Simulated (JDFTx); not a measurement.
# Band-structure run of BN

System: BN (P6₃/mmc, 4 atoms in the cell).
Method: Kohn-Sham DFT of a periodic cell, SCAN, SG15-PBE-1.2, no spin polarisation (JDFTx 1.7.0 (patched build)).

The structure derives from an entry of the Crystallography Open Database.

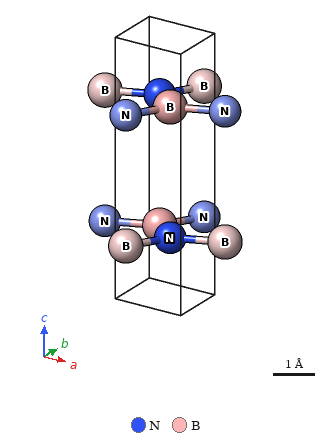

*The input geometry (ball-and-stick view of the cell of the calculation, seen slightly off an axis; neighbours outside the cell are drawn fainter).*

The input:
```
lattice Hexagonal 4.7209893936 12.5396556452
coords-type Lattice
ion N      0.6666666667     0.3333333333     0.2500000000 1
ion N      0.3333333333     0.6666666667     0.7500000000 1
ion B      0.6666666667     0.3333333333     0.7500000000 1
ion B      0.3333333333     0.6666666667     0.2500000000 1

ion-species pseudo/N.upf
ion-species pseudo/B.upf
elec-cutoff 40 320
elec-ex-corr mgga-x-scan mgga-c-scan
elec-smearing Fermi 0.0018374661
elec-n-bands 14
electronic-minimize nIterations 30 energyDiffThreshold 1e-06
davidson-band-ratio 1.3
forces-output-coords Cartesian
include path.kpoints
symmetries none
fix-electron-density run.$VAR

dump-name bands.$VAR
dump End Ecomponents EigStats BandEigs Kpoints Forces
```

File path.kpoints:
```
kpoint +0.0000000000 +0.0000000000 +0.0000000000 0.020000000000
kpoint +0.0714285714 +0.0000000000 +0.0000000000 0.020000000000
kpoint +0.1428571429 +0.0000000000 +0.0000000000 0.020000000000
kpoint +0.2142857143 +0.0000000000 +0.0000000000 0.020000000000
kpoint +0.2857142857 +0.0000000000 +0.0000000000 0.020000000000
kpoint +0.3571428571 +0.0000000000 +0.0000000000 0.020000000000
kpoint +0.4285714286 +0.0000000000 +0.0000000000 0.020000000000
kpoint +0.5000000000 +0.0000000000 +0.0000000000 0.020000000000
kpoint +0.4583333333 +0.0833333333 +0.0000000000 0.020000000000
kpoint +0.4166666667 +0.1666666667 +0.0000000000 0.020000000000
kpoint +0.3750000000 +0.2500000000 +0.0000000000 0.020000000000
kpoint +0.3333333333 +0.3333333333 +0.0000000000 0.020000000000
kpoint +0.2916666667 +0.2916666667 +0.0000000000 0.020000000000
kpoint +0.2500000000 +0.2500000000 +0.0000000000 0.020000000000
kpoint +0.2083333333 +0.2083333333 +0.0000000000 0.020000000000
kpoint +0.1666666667 +0.1666666667 +0.0000000000 0.020000000000
kpoint +0.1250000000 +0.1250000000 +0.0000000000 0.020000000000
kpoint +0.0833333333 +0.0833333333 +0.0000000000 0.020000000000
kpoint +0.0416666667 +0.0416666667 +0.0000000000 0.020000000000
kpoint +0.0000000000 +0.0000000000 +0.0000000000 0.020000000000
kpoint +0.0000000000 +0.0000000000 +0.2500000000 0.020000000000
kpoint +0.0000000000 +0.0000000000 +0.5000000000 0.020000000000
kpoint +0.0625000000 +0.0000000000 +0.5000000000 0.020000000000
kpoint +0.1250000000 +0.0000000000 +0.5000000000 0.020000000000
kpoint +0.1875000000 +0.0000000000 +0.5000000000 0.020000000000
kpoint +0.2500000000 +0.0000000000 +0.5000000000 0.020000000000
kpoint +0.3125000000 +0.0000000000 +0.5000000000 0.020000000000
kpoint +0.3750000000 +0.0000000000 +0.5000000000 0.020000000000
kpoint +0.4375000000 +0.0000000000 +0.5000000000 0.020000000000
kpoint +0.5000000000 +0.0000000000 +0.5000000000 0.020000000000
kpoint +0.4583333333 +0.0833333333 +0.5000000000 0.020000000000
kpoint +0.4166666667 +0.1666666667 +0.5000000000 0.020000000000
kpoint +0.3750000000 +0.2500000000 +0.5000000000 0.020000000000
kpoint +0.3333333333 +0.3333333333 +0.5000000000 0.020000000000
kpoint +0.3000000000 +0.3000000000 +0.5000000000 0.020000000000
kpoint +0.2666666667 +0.2666666667 +0.5000000000 0.020000000000
kpoint +0.2333333333 +0.2333333333 +0.5000000000 0.020000000000
kpoint +0.2000000000 +0.2000000000 +0.5000000000 0.020000000000
kpoint +0.1666666667 +0.1666666667 +0.5000000000 0.020000000000
kpoint +0.1333333333 +0.1333333333 +0.5000000000 0.020000000000
kpoint +0.1000000000 +0.1000000000 +0.5000000000 0.020000000000
kpoint +0.0666666667 +0.0666666667 +0.5000000000 0.020000000000
kpoint +0.0333333333 +0.0333333333 +0.5000000000 0.020000000000
kpoint +0.0000000000 +0.0000000000 +0.5000000000 0.020000000000
kpoint +0.5000000000 +0.0000000000 +0.5000000000 0.020000000000
kpoint +0.5000000000 +0.0000000000 +0.2500000000 0.020000000000
kpoint +0.5000000000 +0.0000000000 +0.0000000000 0.020000000000
kpoint +0.3333333333 +0.3333333333 +0.0000000000 0.020000000000
kpoint +0.3333333333 +0.3333333333 +0.2500000000 0.020000000000
kpoint +0.3333333333 +0.3333333333 +0.5000000000 0.020000000000
```

Run on 1 thread of Arm Neoverse V2, 24 GiB of memory available, shared host.

Command:
```bash
jdftx -c 1 -i bands.in -o bands.out
```

Output:
```
*************** JDFTx 1.7.0 (patched build) ***************

Input parsed successfully to the following command list (including defaults):
[... the input with its defaults ...]

---------- Initializing the Grid ----------
R =
[      4.72099     -2.36049            0  ]
[            0       4.0885            0  ]
[            0            0      12.5397  ]
unit cell volume = 242.037
G =
[     1.3309   0.768398         -0  ]
[          0     1.5368          0  ]
[          0         -0   0.501065  ]
Minimum fftbox size, Smin = [  40  40  104  ]
Chosen fftbox size, S = [  40  40  108  ]

---------- Initializing tighter grid for wavefunction operations ----------
R =
[      4.72099     -2.36049            0  ]
[            0       4.0885            0  ]
[            0            0      12.5397  ]
unit cell volume = 242.037
G =
[     1.3309   0.768398         -0  ]
[          0     1.5368          0  ]
[          0         -0   0.501065  ]
Minimum fftbox size, Smin = [  28  28  72  ]
Chosen fftbox size, S = [  28  28  72  ]

---------- Exchange Correlation functional ----------
Initialized LibXC exchange functional 'SCAN exchange of Sun, Ruzsinszky, and Perdew'
Initialized LibXC correlation functional 'SCAN correlation of Sun, Ruzsinszky, and Perdew'

---------- Setting up pseudopotentials ----------
Width of ionic core gaussian charges (only for fluid interactions / plotting) set to 0

Reading pseudopotential file 'pseudo/N.upf':
  'N' pseudopotential, 'PBE' functional
  Generated using ONCVPSP code by D. R. Hamann
  5 valence electrons, 0 orbitals, 4 projectors, 602 radial grid points, with lMax = 1
  Core radius for overlap checks: 1.35 bohrs.

Reading pseudopotential file 'pseudo/B.upf':
  'B' pseudopotential, 'PBE' functional
  Generated using ONCVPSP code by D. R. Hamann
  3 valence electrons, 0 orbitals, 4 projectors, 602 radial grid points, with lMax = 1
  Core radius for overlap checks: 1.60 bohrs.

Initialized 2 species with 4 total atoms.

Folded 50 k-points by 1x1x1 to 50 k-points.

---------- Setting up k-points, bands, fillings ----------
No reducable k-points.
Computing the number of bands and number of electrons
Calculating initial fillings.
nElectrons:  16.000000   nBands: 14   nStates: 50

----- Setting up reduced wavefunction bases (one per k-point) -----
average nbasis = 2928.700 , ideal nbasis = 2924.599

---------- Setting up ewald sum ----------
Optimum gaussian width for ewald sums = 1.973305 bohr.
Real space sum over 1183 unit cells with max indices [  6  6  3  ]
Reciprocal space sum over 2783 terms with max indices [  5  5  11  ]

---------- Allocating electronic variables ----------
Reading n from file 'run.n' ... done
Reading tau from file 'run.tau' ... done
Initializing wave functions:  (No orbitals for LCAO)  bandwidth-limited random numbers

----------- Band structure minimization -------------
Minimization will be done independently for each quantum number.

---- Minimization of quantum number:     0  [ +0.0000000 +0.0000000 +0.0000000 ]  0.040000000 ----
BandDavidson: Iter:   0  Eband: +0.378753450733821
BandDavidson: Iter:   1  Eband: +0.181394130539498  dEband: -1.973593e-01
BandDavidson: Iter:   2  Eband: +0.134392502195260  dEband: -4.700163e-02
BandDavidson: Iter:   3  Eband: +0.120017776917141  dEband: -1.437473e-02
[... 879 lines of inner loops ...]
BandDavidson: Iter:  16  Eband: +0.097724138819519  dEband: -1.106254e-06
BandDavidson: Iter:  17  Eband: +0.097723472711681  dEband: -6.661078e-07
BandDavidson: Converged (dEband<1.000000e-06)
	FillingsUpdate:  mu: +0.293406379  nElectrons: 16.000000

Dumping 'bands.eigStats' ...
	eMin: -0.533489 at state 0 ( [ +0.000000 +0.000000 +0.000000 ] spin 0 )
	HOMO: +0.166161 at state 12 ( [ +0.291667 +0.291667 +0.000000 ] spin 0 )
	mu  : +0.293406
	LUMO: +0.343151 at state 46 ( [ +0.500000 +0.000000 +0.000000 ] spin 0 )
	eMax: +0.761224 at state 4 ( [ +0.285714 +0.000000 +0.000000 ] spin 0 )
	HOMO-LUMO gap: +0.176990
	Optical gap  : +0.193879 at state 7 ( [ +0.500000 +0.000000 +0.000000 ] spin 0 )
Done!
```

Results in brief:

```json
{"quantity": "outcome", "value": "converged"}
{"quantity": "space group (tolerance 0.01 Å)", "value": "P6₃/mmc (194)"}
{"quantity": "electrons treated", "value": "16"}
{"quantity": "gap on the band path", "value": "4.82 eV"}
{"quantity": "wall time", "value": "74 s"}
{"quantity": "peak memory", "value": "0.11 GiB"}
```

Notes:

Points of doubt noted for this run: metagga forces on grid.
